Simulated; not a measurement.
## Run report: CHOS2 (charge −1), single-point calculation

- system: CHOS2, charge −1
- method: RHF-CCSD(T), frozen core/def2-TZVPPD

The geometry: rigid move from PBE0-D4/def2-TZVPD.

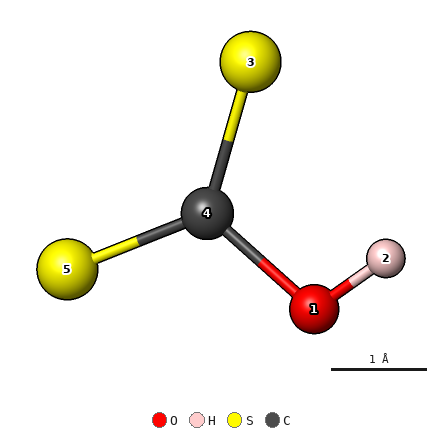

Figure 1. The structure as given in the input (ball-and-stick view, seen at a tilt; atoms are numbered from 1 in the order of the input). Bond lengths as drawn: C–O 1.52 Å, C–S 1.67 to 1.69 Å and H–O 0.97 Å.

## Input
```yaml
crystal:
  periodic: [false, false, false]
  atoms:
    - {symbol: O, position_ang: [0.036515, -0.431011, -0.990799]}
    - {symbol: H, position_ang: [-0.112098, 0.426046, -1.420112]}
    - {symbol: S, position_ang: [-0.212766, 1.520424, 0.845123]}
    - {symbol: C, position_ang: [0.034829, -0.120193, 0.501491]}
    - {symbol: S, position_ang: [0.268913, -1.394255, 1.555157]}
basis:
  gaussian: {orbitals: "def2-TZVPPD.json"}
total_charge: -1
correlation: {method: ccsd_t}
```

Hardware: 2 threads of Arm Neoverse V1, 23 GiB of memory available, shared host.

Run as:
```bash
dft run in.yaml --threads 2 --pin off --events-out ev --progress --plain --max-ram 5222MiB
```

## Output
```
Functional definition: HF
  name "HF"
  cite "Fock, Z. Phys. 61, 126 (1930) doi:10.1007/BF01340294"
  parent pbe
  exchange = exact_x
  correlation = 0
1172 factors; integrals over basis functions are off by at most 7.7e-4 eV
mean field evaluation 1: about -24716.7991 eV, gradient 3.7e1 eV
mean field evaluation 2: about -24716.9540 eV, gradient 3.7e1 eV
mean field evaluation 4: about -24720.6782 eV, gradient 3.3e0 eV
mean field evaluation 8: about -24720.7584 eV, gradient 4.2e-1 eV
mean field evaluation 16: about -24720.7594 eV, gradient 2.2e-6 eV
mean field -24720.75944814 eV, -908.4711533866 hartree, gradient 2.2e-6 eV, S^2 0.000000; 0 other end points of the search recorded, 0 dependent functions left out
12 core orbitals not correlated: weight in the atoms' cores, before any rotation towards them, 1.000 or more for the frozen orbitals, at most 0.000 for the correlated occupied ones
reference -24720.75944814 eV, -908.4711533866 hartree; 12, 12 occupied and 172, 172 virtual orbitals, 1172 factors
second order -20.77022193 eV of doubles, -0.00000000 eV of singles
cycle   1  -20.51590012 eV  change    2.5e-1 eV  update   1.4e-1
cycle   2  -21.14678563 eV  change   -6.3e-1 eV  update   4.6e-2
cycle   3  -21.31040483 eV  change   -1.6e-1 eV  update   2.4e-2
cycle   4  -21.29109843 eV  change    1.9e-2 eV  update   7.5e-3
cycle   5  -21.28640582 eV  change    4.7e-3 eV  update   3.3e-3
cycle   6  -21.28689276 eV  change   -4.9e-4 eV  update   1.1e-3
cycle   7  -21.28620069 eV  change    6.9e-4 eV  update   3.3e-4
cycle   8  -21.28604054 eV  change    1.6e-4 eV  update   1.7e-4
cycle   9  -21.28613041 eV  change   -9.0e-5 eV  update   7.7e-5
cycle  10  -21.28613790 eV  change   -7.5e-6 eV  update   3.7e-5
cycle  11  -21.28612115 eV  change    1.7e-5 eV  update   1.6e-5
```

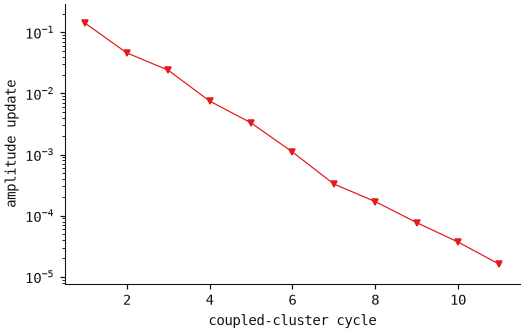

Figure 2. Convergence of the coupled-cluster equations: amplitude update against the coupled-cluster cycle. The residual falls at every step.

```
perturbative correction -1.20680185 eV, -0.0443491501 hartree
Total energy: -24743.25237114 eV, -909.2977530607 hartree
```

## Summary

```csv
quantity,value
outcome,converged
total energy,−24743.2524 eV
mean-field energy,−24720.7594 eV
CCSD correlation,−21.2861 eV
(T) correction,−1.2068 eV
T1 diagnostic,0.019
SCF solution under orbital rotations,stable
wall time,59 s (CPU time 1.9 min)
peak memory,2.2 GiB
```
